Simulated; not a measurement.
# WSeS: absorption of a single sheet

A sheet of WSeS, a = 3.252 Å in the plane. Its cell was built from a single layer of WS₂, with the S of the upper face replaced by Se. The program computed the response with LDA, from independent transitions between the bands, on a mesh of 18 × 18 × 1 k-points, with Gaussian lines of 0.17 eV full width. The curve is for a free sheet in a vacuum, with light falling on it at a right angle.

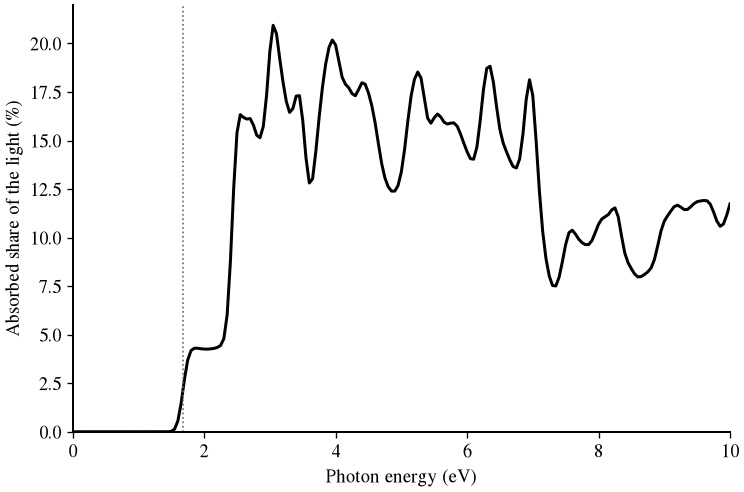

The dotted line marks the smallest vertical gap on the mesh, 1.68 eV. In the range drawn absorption is strongest at 3.0 eV, where the sheet takes up 20.9 % of the light. The first maximum lies at 2.6 eV with 16.4 %.

The attraction between electron and hole, which binds excitons especially strongly in sheets, is left out. Local fields are left out too. LDA as a rule gives too small a gap, while the missing spin–orbit coupling, sizeable for W, as a rule widens it. Whether the sheet is stable in this form isn't tested.

Measured cost: 42 s on 4 threads of AMD EPYC 7R13 (Zen 3), shared host (SCF and optical response, LDA, WSeS, 3 atoms, k-mesh 9×9×1, cutoff 420 eV, dense mesh 18×18×1).
